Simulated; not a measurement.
**C6H14S: a spread of methods and bases**

How do the results and run time of C6H14S respond when the settings are drawn wide?

The runs use an electronic-structure code, Gaussian basis; the settings change from run to run.

1 further run of the same task is left out (it didn't finish). Runs told in other sessions of the task aren't counted.

### Step 1. The relaxed structure

The structure was relaxed beforehand with PBE0-D4 in a triple-zeta def2 set.

21 atoms, charge 0, spin multiplicity 1.

Atoms are counted from 1 here; the program's logs count them from 0.

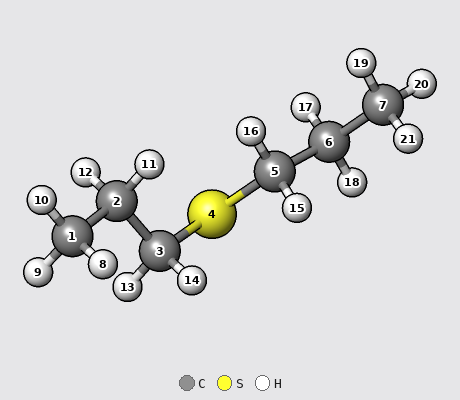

The geometry (carbon grey, sulfur yellow, hydrogen white); atoms are numbered from 1 in the order of the file.

As a file:

```
C    -0.82780   -3.39556   -0.61228
C    -0.24332   -2.01710   -0.87476
C     0.79464   -1.63144    0.16464
S     1.58756   -0.03289   -0.09514
C     0.23045    1.08807    0.30769
C     0.72062    2.52483    0.28414
C    -0.38892    3.51112    0.60756
H    -1.31630   -3.43980    0.36522
H    -0.04960   -4.16384   -0.62679
H    -1.57127   -3.66177   -1.36683
H    -1.04676   -1.27430   -0.88428
H     0.21973   -1.98218   -1.86521
H     1.61661   -2.35357    0.16161
H     0.36370   -1.64949    1.17144
H    -0.15180    0.83359    1.30191
H    -0.58436    0.96089   -0.41049
H     1.13906    2.74539   -0.70333
H     1.54189    2.63549    0.99916
H    -1.20739    3.43727   -0.11395
H    -0.02109    4.53935    0.58811
H    -0.80565    3.32597    1.60157
```

### Step 2. revPBE/aug-pcseg-2

Set apart from the defaults: atoms shaken by 0.03 Å, D3(BJ) with three-body dispersion, high accuracy.

in.yaml

```yaml
crystal:
  periodic: [false, false, false]
  atoms:
    - {symbol: C, position_ang: [-0.904076, -3.376690, -0.640152]}
    - {symbol: C, position_ang: [-0.263012, -1.980532, -0.860118]}
    - {symbol: C, position_ang: [0.779896, -1.671181, 0.153561]}
    - {symbol: S, position_ang: [1.598512, -0.072236, -0.073814]}
    - {symbol: C, position_ang: [0.237586, 1.117960, 0.307287]}
    - {symbol: C, position_ang: [0.742807, 2.540097, 0.304895]}
    - {symbol: C, position_ang: [-0.388118, 3.521290, 0.655984]}
    - {symbol: H, position_ang: [-1.343056, -3.417698, 0.331314]}
    - {symbol: H, position_ang: [-0.063912, -4.183797, -0.681266]}
    - {symbol: H, position_ang: [-1.557125, -3.676889, -1.410547]}
    - {symbol: H, position_ang: [-1.084780, -1.254051, -0.921493]}
    - {symbol: H, position_ang: [0.209762, -2.019575, -1.818051]}
    - {symbol: H, position_ang: [1.598225, -2.346762, 0.179008]}
    - {symbol: H, position_ang: [0.368110, -1.686034, 1.166077]}
    - {symbol: H, position_ang: [-0.149976, 0.870683, 1.316122]}
    - {symbol: H, position_ang: [-0.617034, 0.926703, -0.419661]}
    - {symbol: H, position_ang: [1.176503, 2.722695, -0.731821]}
    - {symbol: H, position_ang: [1.528345, 2.617046, 0.936779]}
    - {symbol: H, position_ang: [-1.155644, 3.427430, -0.093020]}
    - {symbol: H, position_ang: [-0.011788, 4.585647, 0.646858]}
    - {symbol: H, position_ang: [-0.758923, 3.336254, 1.643244]}
basis:
  gaussian: {orbitals: aug-pcseg-2}
hamiltonian: {xc: {name: revPBE}, dispersion: d3bjatm}
accuracy: high
output: {forces: true}
```

Launch:

```sh
$ dft run in.yaml --threads 2 --pin off --events-out ev --progress --plain --max-ram 22528MiB --backend cuda --devices 0, --max-vram 18GiB
```

Log, cut to the lines that bear on the results:

```text
Functional definition: revPBE
  name "revPBE"
  cite "Zhang & Yang, Phys. Rev. Lett. 80, 890 (1998) doi:10.1103/PhysRevLett.80.890"
  cite "Perdew, Burke & Ernzerhof, Phys. Rev. Lett. 77, 3865 (1996) doi:10.1103/PhysRevLett.77.3865"
[...]
9432 factors; integrals over basis functions are off by at most 4.9e-9 eV
[...]
mean field -17284.82434436 eV, -635.2055785804 hartree, gradient 4.4e-8 eV, S^2 0.000000; 0 other end points of the search recorded, 0 dependent functions left out
[...]
reference -17284.82435795 eV, -635.2055790799 hartree; 33, 33 occupied and 615, 615 virtual orbitals, 9432 factors
Total energy: -17286.05959079 eV, -635.2509730495 hartree
Atom 0 at    -0.904076    -3.376690    -0.640152 Å, force     3.167747    -0.630529     0.240526 eV/Å
Atom 1 at    -0.263012    -1.980532    -0.860118 Å, force    -1.121352    -1.288379    -0.454456 eV/Å
Atom 2 at     0.779896    -1.671181     0.153561 Å, force    -0.604088     1.323131     0.991059 eV/Å
Atom 3 at     1.598512    -0.072236    -0.073814 Å, force     0.202898     0.701088    -0.072082 eV/Å
Atom 4 at     0.237586     1.117960     0.307287 Å, force    -0.962791    -1.241669    -0.100279 eV/Å
Atom 5 at     0.742807     2.540097     0.304895 Å, force    -2.033527    -0.017770    -3.363067 eV/Å
Atom 6 at    -0.388118     3.521290     0.655984 Å, force     1.578469     1.060609    -0.672195 eV/Å
Atom 7 at    -1.343056    -3.417698     0.331314 Å, force    -0.683378    -0.265715     0.864485 eV/Å
Atom 8 at    -0.063912    -4.183797    -0.681266 Å, force    -1.072228     1.097201     0.277887 eV/Å
Atom 9 at    -1.557125    -3.676889    -1.410547 Å, force    -1.274771    -0.116491    -1.008022 eV/Å
Atom 10 at    -1.084780    -1.254051    -0.921493 Å, force     0.222144     0.261910     0.191395 eV/Å
Atom 11 at     0.209762    -2.019575    -1.818051 Å, force     0.379966     0.257756    -1.063966 eV/Å
Atom 12 at     1.598225    -2.346762     0.179008 Å, force     0.860776    -1.074898    -0.274899 eV/Å
Atom 13 at     0.368110    -1.686034     1.166077 Å, force    -0.185034     0.002182     0.316901 eV/Å
Atom 14 at    -0.149976     0.870683     1.316122 Å, force     0.051993    -0.060929    -0.154972 eV/Å
Atom 15 at    -0.617034     0.926703    -0.419661 Å, force     0.846164     0.437679     0.600087 eV/Å
Atom 16 at     1.176503     2.722695    -0.731821 Å, force    -0.515578     0.184559     0.856780 eV/Å
Atom 17 at     1.528345     2.617046     0.936779 Å, force     2.692023     0.335964     2.377437 eV/Å
Atom 18 at    -1.155644     3.427430    -0.093020 Å, force    -0.747929     0.064587    -0.262459 eV/Å
Atom 19 at    -0.011788     4.585647     0.646858 Å, force    -0.286875    -0.768475    -0.068036 eV/Å
Atom 20 at    -0.758923     3.336254     1.643244 Å, force    -0.514629    -0.261812     0.777876 eV/Å
Dipole moment:    -0.322295    -0.040060     0.075948 e Å
```

It took 26 s on 1 × H100 (card shared with other runs) with 2 threads of AMD EPYC 7R13, shared host; peak host memory 2.6 GiB.

Largest force 3.930 eV/Å, dipole 1.60 D.

### Step 3. LC-wPBE/pcseg-2

Options: atoms shaken by 0.08 Å, high accuracy.

in.yaml

```yaml
crystal:
  periodic: [false, false, false]
  atoms:
    - {symbol: C, position_ang: [-0.652330, -3.410310, -0.537848]}
    - {symbol: C, position_ang: [-0.236695, -1.867063, -0.808079]}
    - {symbol: C, position_ang: [0.765453, -1.660910, 0.127208]}
    - {symbol: S, position_ang: [1.592528, -0.071673, -0.098525]}
    - {symbol: C, position_ang: [0.257001, 0.997536, 0.211034]}
    - {symbol: C, position_ang: [0.677267, 2.504022, 0.356795]}
    - {symbol: C, position_ang: [-0.468315, 3.470943, 0.670169]}
    - {symbol: H, position_ang: [-1.234735, -3.328499, 0.327896]}
    - {symbol: H, position_ang: [0.013622, -4.186069, -0.739774]}
    - {symbol: H, position_ang: [-1.589484, -3.520004, -1.345530]}
    - {symbol: H, position_ang: [-1.171953, -1.339185, -0.967795]}
    - {symbol: H, position_ang: [0.157482, -1.972818, -1.841233]}
    - {symbol: H, position_ang: [1.538173, -2.479492, 0.192529]}
    - {symbol: H, position_ang: [0.385613, -1.724757, 1.276801]}
    - {symbol: H, position_ang: [-0.204520, 0.813439, 1.362160]}
    - {symbol: H, position_ang: [-0.628348, 0.861144, -0.248869]}
    - {symbol: H, position_ang: [1.204044, 2.674385, -0.700836]}
    - {symbol: H, position_ang: [1.576137, 2.674023, 1.059603]}
    - {symbol: H, position_ang: [-1.183457, 3.468655, -0.165602]}
    - {symbol: H, position_ang: [-0.021171, 4.461739, 0.590748]}
    - {symbol: H, position_ang: [-0.845792, 3.433252, 1.539795]}
basis:
  gaussian: {orbitals: pcseg-2}
hamiltonian: {xc: {name: LC-wPBE}}
accuracy: high
output: {forces: true}
```

Launched as before.

Log, cut to the lines that bear on the results:

```text
Functional definition: LC-wPBE
  name "LC-wPBE"
  cite "Vydrov & Scuseria, J. Chem. Phys. 125, 234109 (2006) doi:10.1063/1.2409292"
  cite "Heyd & Scuseria, J. Chem. Phys. 120, 7274 (2004) doi:10.1063/1.1668634"
  cite "Ernzerhof & Perdew, J. Chem. Phys. 109, 3313 (1998) doi:10.1063/1.476928"
  cite "Perdew, Burke & Ernzerhof, Phys. Rev. Lett. 77, 3865 (1996) doi:10.1103/PhysRevLett.77.3865"
  parent pbe
[...]
7821 factors; integrals over basis functions are off by at most 1.1e-7 eV
1173 factors; integrals over basis functions are off by at most 2.7e-9 eV
[...]
mean field -17279.17100079 eV, -634.9978220364 hartree, gradient 4.9e-8 eV, S^2 0.000000; 0 other end points of the search recorded, 0 dependent functions left out
[...]
reference -17279.17100079 eV, -634.9978220364 hartree; 33, 33 occupied and 377, 377 virtual orbitals, 7821 factors
[...]
Atom 11 at     0.157482    -1.972818    -1.841233 Å, force     0.216935     0.690820     0.521832 eV/Å
Atom 12 at     1.538173    -2.479492     0.192529 Å, force    -0.606424     0.986307    -0.754700 eV/Å
Atom 13 at     0.385613    -1.724757     1.276801 Å, force     0.508137     0.460106    -2.604840 eV/Å
Atom 14 at    -0.204520     0.813439     1.362160 Å, force     1.470786    -0.092761    -2.542512 eV/Å
Atom 15 at    -0.628348     0.861144    -0.248869 Å, force    -2.554994    -0.288023    -2.764654 eV/Å
Atom 16 at     1.204044     2.674385    -0.700836 Å, force    -1.379612     0.482319     2.059823 eV/Å
Atom 17 at     1.576137     2.674023     1.059603 Å, force    -1.609220    -0.722845    -0.741679 eV/Å
Atom 18 at    -1.183457     3.468655    -0.165602 Å, force    -0.191094    -0.267328     0.615776 eV/Å
Atom 19 at    -0.021171     4.461739     0.590748 Å, force    -0.009896     0.208901     0.073581 eV/Å
Atom 20 at    -0.845792     3.433252     1.539795 Å, force    -3.054583    -0.937824     6.459775 eV/Å
Dipole moment:    -0.335882    -0.074802     0.053271 e Å
```

Run time: 16 s. Hardware: 1 × H100 (card shared with other runs) with 2 threads of AMD EPYC 7R13, shared host; peak host memory 1.9 GiB.

Largest force 8.757 eV/Å, dipole 1.67 D.

### Step 4. HSE06/def2-SVP

This run has charge +1, multiplicity 2, restricted open-shell orbitals, a grid of angular degree 47.

in.yaml

```yaml
crystal:
  periodic: [false, false, false]
  atoms:
    - {symbol: C, position_ang: [-0.827796, -3.395563, -0.612279]}
    - {symbol: C, position_ang: [-0.243321, -2.017104, -0.874760]}
    - {symbol: C, position_ang: [0.794642, -1.631443, 0.164641]}
    - {symbol: S, position_ang: [1.587563, -0.032887, -0.095143]}
    - {symbol: C, position_ang: [0.230446, 1.088071, 0.307688]}
    - {symbol: C, position_ang: [0.720622, 2.524828, 0.284139]}
    - {symbol: C, position_ang: [-0.388923, 3.511124, 0.607556]}
    - {symbol: H, position_ang: [-1.316302, -3.439802, 0.365218]}
    - {symbol: H, position_ang: [-0.049602, -4.163843, -0.626791]}
    - {symbol: H, position_ang: [-1.571271, -3.661772, -1.366827]}
    - {symbol: H, position_ang: [-1.046760, -1.274301, -0.884278]}
    - {symbol: H, position_ang: [0.219725, -1.982175, -1.865209]}
    - {symbol: H, position_ang: [1.616613, -2.353573, 0.161608]}
    - {symbol: H, position_ang: [0.363697, -1.649486, 1.171444]}
    - {symbol: H, position_ang: [-0.151795, 0.833593, 1.301905]}
    - {symbol: H, position_ang: [-0.584363, 0.960888, -0.410491]}
    - {symbol: H, position_ang: [1.139057, 2.745393, -0.703328]}
    - {symbol: H, position_ang: [1.541893, 2.635486, 0.999163]}
    - {symbol: H, position_ang: [-1.207392, 3.437270, -0.113949]}
    - {symbol: H, position_ang: [-0.021095, 4.539349, 0.588114]}
    - {symbol: H, position_ang: [-0.805647, 3.325968, 1.601566]}
basis:
  gaussian: {orbitals: def2-SVP, final_grid: {core_spheres: 20, valence_spheres: 16, degree: 47}}
total_charge: 1
magnetization: {spin_polarized: false, initial_magnetization: 1}
hamiltonian: {xc: {name: HSE06}}
output: {forces: true}
```

Launch:

```sh
$ dft run in.yaml --threads 2 --pin off --events-out ev --progress --plain --max-ram 22528MiB --backend cpu
```

Log, cut to the lines that bear on the results:

```text
Functional definition: HSE06
  name "HSE06"
  cite "Heyd, Scuseria & Ernzerhof, J. Chem. Phys. 118, 8207 (2003) doi:10.1063/1.1564060"
  cite "Krukau, Vydrov, Izmaylov & Scuseria, J. Chem. Phys. 125, 224106 (2006) doi:10.1063/1.2404663"
  cite "Heyd & Scuseria, J. Chem. Phys. 120, 7274 (2004) doi:10.1063/1.1668634"
  cite "Ernzerhof & Perdew, J. Chem. Phys. 109, 3313 (1998) doi:10.1063/1.476928"
  cite "Perdew, Burke & Ernzerhof, Phys. Rev. Lett. 77, 3865 (1996) doi:10.1103/PhysRevLett.77.3865"
  parent pbe
[...]
  # The whole range is PBE's own exchange, as in plane waves. The composition of these papers is wPBEh.
[...]
1758 factors; integrals over basis functions are off by at most 1.5e-3 eV
146 factors; integrals over basis functions are off by at most 3.0e-7 eV
[...]
Atom 11 at     0.219725    -1.982175    -1.865209 Å, force     0.094863    -0.045876    -0.286109 eV/Å
Atom 12 at     1.616613    -2.353573     0.161608 Å, force     0.278515    -0.142979    -0.033594 eV/Å
Atom 13 at     0.363697    -1.649486     1.171444 Å, force    -0.114895     0.257155     0.316842 eV/Å
Atom 14 at    -0.151795     0.833593     1.301905 Å, force    -0.103488    -0.402941     0.278133 eV/Å
Atom 15 at    -0.584363     0.960888    -0.410491 Å, force    -0.246521    -0.395088    -0.347804 eV/Å
Atom 16 at     1.139057     2.745393    -0.703328 Å, force     0.100426     0.087061    -0.251023 eV/Å
Atom 17 at     1.541893     2.635486     0.999163 Å, force     0.201998     0.066497     0.193671 eV/Å
Atom 18 at    -1.207392     3.437270    -0.113949 Å, force    -0.199371     0.016569    -0.186734 eV/Å
Atom 19 at    -0.021095     4.539349     0.588114 Å, force     0.136825     0.176450    -0.016995 eV/Å
Atom 20 at    -0.805647     3.325968     1.601566 Å, force    -0.098583    -0.004115     0.253767 eV/Å
Dipole moment:     0.113193    -0.186133     0.095119 e Å
```

Run time: 20 s. Hardware: 2 threads of AMD EPYC 7R13, shared host; peak memory 0.79 GiB.

Largest force 1.071 eV/Å.

### Step 5. revPBE/def2-mTZVP

Options: multiplicity 3, coordinates scaled by 1.05, D3(BJ) dispersion.

in.yaml

```yaml
crystal:
  periodic: [false, false, false]
  atoms:
    - {symbol: C, position_ang: [-0.869186, -3.565342, -0.642893]}
    - {symbol: C, position_ang: [-0.255487, -2.117960, -0.918498]}
    - {symbol: C, position_ang: [0.834374, -1.713015, 0.172873]}
    - {symbol: S, position_ang: [1.666941, -0.034531, -0.099901]}
    - {symbol: C, position_ang: [0.241969, 1.142474, 0.323072]}
    - {symbol: C, position_ang: [0.756653, 2.651070, 0.298346]}
    - {symbol: C, position_ang: [-0.408369, 3.686681, 0.637934]}
    - {symbol: H, position_ang: [-1.382117, -3.611792, 0.383479]}
    - {symbol: H, position_ang: [-0.052082, -4.372035, -0.658130]}
    - {symbol: H, position_ang: [-1.649835, -3.844861, -1.435168]}
    - {symbol: H, position_ang: [-1.099098, -1.338016, -0.928492]}
    - {symbol: H, position_ang: [0.230712, -2.081284, -1.958469]}
    - {symbol: H, position_ang: [1.697444, -2.471252, 0.169688]}
    - {symbol: H, position_ang: [0.381881, -1.731961, 1.230016]}
    - {symbol: H, position_ang: [-0.159385, 0.875272, 1.367001]}
    - {symbol: H, position_ang: [-0.613581, 1.008933, -0.431016]}
    - {symbol: H, position_ang: [1.196010, 2.882663, -0.738494]}
    - {symbol: H, position_ang: [1.618987, 2.767261, 1.049121]}
    - {symbol: H, position_ang: [-1.267761, 3.609133, -0.119646]}
    - {symbol: H, position_ang: [-0.022150, 4.766316, 0.617519]}
    - {symbol: H, position_ang: [-0.845929, 3.492266, 1.681644]}
basis:
  gaussian: {orbitals: def2-mTZVP}
magnetization: {spin_polarized: true, initial_magnetization: 2}
hamiltonian: {xc: {name: revPBE}, dispersion: d3bj}
```

Same command.

Log:

```text
Functional definition: revPBE
  name "revPBE"
  cite "Zhang & Yang, Phys. Rev. Lett. 80, 890 (1998) doi:10.1103/PhysRevLett.80.890"
  cite "Perdew, Burke & Ernzerhof, Phys. Rev. Lett. 77, 3865 (1996) doi:10.1103/PhysRevLett.77.3865"
  parameter kappa = 1.245
  parameter beta = 0.06672455060314922
  exchange = pbe_x(kappa = kappa, mu = beta*pi^2/3)
  correlation = pbe_c(beta = beta)
1946 factors; their error is unknown
mean field evaluation 1: about -17251.7233 eV, gradient 7.3e1 eV
mean field evaluation 2: about -17167.0895 eV, gradient 1.3e2 eV
mean field evaluation 4: about -17272.1719 eV, gradient 3.1e1 eV
mean field evaluation 8: about -17278.9476 eV, gradient 6.9e-1 eV
mean field evaluation 16: about -17278.8231 eV, gradient 4.4e-3 eV
mean field evaluation 32: about -17278.0487 eV, gradient 6.3e0 eV
mean field -17278.82314121 eV, -634.9850384324 hartree, gradient 5.7e-5 eV, S^2 2.002660; 6 other end points of the search recorded, 0 dependent functions left out
reference -17278.82321983 eV, -634.9850413219 hartree; 34, 32 occupied and 144, 146 virtual orbitals, 1946 factors
Total energy: -17279.98642315 eV, -635.0277882553 hartree
```

Wall time 13 s (2 threads of AMD EPYC 7R13, shared host); peak memory 0.42 GiB.

⟨S²⟩ 2.003.

### Step 6. SVWN5/aug-pcseg-2

This run has unrestricted orbitals, atoms shaken by 0.08 Å, the search for lower states set to off.

in.yaml

```yaml
crystal:
  periodic: [false, false, false]
  atoms:
    - {symbol: C, position_ang: [-0.893601, -3.734580, -0.639764]}
    - {symbol: C, position_ang: [-0.270460, -1.918396, -0.913157]}
    - {symbol: C, position_ang: [0.842761, -1.482651, 0.259616]}
    - {symbol: S, position_ang: [1.697533, 0.015910, -0.089954]}
    - {symbol: C, position_ang: [0.235072, 1.195962, 0.290242]}
    - {symbol: C, position_ang: [0.791010, 2.621452, 0.252219]}
    - {symbol: C, position_ang: [-0.499284, 3.419527, 0.503393]}
    - {symbol: H, position_ang: [-1.423214, -3.523831, 0.353527]}
    - {symbol: H, position_ang: [-0.105564, -4.089540, -0.706430]}
    - {symbol: H, position_ang: [-1.574087, -3.562533, -1.206892]}
    - {symbol: H, position_ang: [-1.007799, -1.334535, -0.871112]}
    - {symbol: H, position_ang: [0.238126, -1.887821, -1.890770]}
    - {symbol: H, position_ang: [1.795108, -2.356965, 0.241308]}
    - {symbol: H, position_ang: [0.314524, -1.489841, 1.059954]}
    - {symbol: H, position_ang: [-0.125273, 0.850009, 1.238576]}
    - {symbol: H, position_ang: [-0.606779, 0.935409, -0.523875]}
    - {symbol: H, position_ang: [1.242927, 2.714053, -0.697129]}
    - {symbol: H, position_ang: [1.529622, 2.656847, 1.096368]}
    - {symbol: H, position_ang: [-1.248065, 3.511457, -0.058269]}
    - {symbol: H, position_ang: [-0.027857, 4.535882, 0.704283]}
    - {symbol: H, position_ang: [-0.680916, 3.344283, 1.497868]}
basis:
  gaussian: {orbitals: aug-pcseg-2}
magnetization: {spin_polarized: true, initial_magnetization: 0}
hamiltonian: {xc: {name: SVWN5}}
scf: {lower_state_search: off}
output: {forces: true}
```

Launch:

```sh
$ dft run in.yaml --threads 2 --pin off --events-out ev --progress --plain --max-ram 22528MiB --backend cuda --devices 0, --max-vram 18GiB
```

Log, cut to the lines that bear on the results:

```text
Functional definition: SVWN5
  name "SVWN5"
  cite "Dirac, Proc. Camb. Phil. Soc. 26, 376 (1930) doi:10.1017/S0305004100016108"
  cite "Slater, Phys. Rev. 81, 385 (1951) doi:10.1103/PhysRev.81.385"
  cite "Vosko, Wilk & Nusair, Can. J. Phys. 58, 1200 (1980) doi:10.1139/p80-159"
[...]
2408 factors; their error is unknown
[...]
mean field -17183.33329693 eV, -631.4758513807 hartree, gradient 6.6e-6 eV, S^2 0.000000; 0 other end points of the search recorded, 0 dependent functions left out
[...]
reference -17183.33338737 eV, -631.4758547041 hartree; 33, 33 occupied and 615, 615 virtual orbitals, 2408 factors
Total energy: -17183.33338737 eV, -631.4758547041 hartree
Atom 0 at    -0.893601    -3.734580    -0.639764 Å, force    -5.354649    10.353455     9.335502 eV/Å
Atom 1 at    -0.270460    -1.918396    -0.913157 Å, force     7.842927    -6.677186     1.754588 eV/Å
[...]
Atom 13 at     0.314524    -1.489841     1.059954 Å, force    -3.069998    -0.007629     6.117506 eV/Å
Atom 14 at    -0.125273     0.850009     1.238576 Å, force    -0.348289     0.018237     0.998327 eV/Å
Atom 15 at    -0.606779     0.935409    -0.523875 Å, force     1.625061     0.834297     1.457349 eV/Å
Atom 16 at     1.242927     2.714053    -0.697129 Å, force     0.785924     0.684973    -1.309605 eV/Å
Atom 17 at     1.529622     2.656847     1.096368 Å, force    -0.421205     0.509011    -0.616251 eV/Å
Atom 18 at    -1.248065     3.511457    -0.058269 Å, force    -6.043072     0.162694    -5.116364 eV/Å
Atom 19 at    -0.027857     4.535882     0.704283 Å, force    -1.280393    -1.621391    -1.080588 eV/Å
Atom 20 at    -0.680916     3.344283     1.497868 Å, force    -1.486660    -1.126946     3.300421 eV/Å
Dipole moment:    -0.331808     0.119522     0.116714 e Å
Checks for a lower state left out: stability, starts, cluster_reference, orbital_swaps, neighbouring_geometries, increment
```

Run time: 10 s. Hardware: 1 × H100 (card shared with other runs) with 2 threads of AMD EPYC 7R13, shared host; peak host memory 1.3 GiB.

Largest force 14.934 eV/Å, dipole 1.78 D, ⟨S²⟩ 0.000.

(Continued in part 2 of 2.)
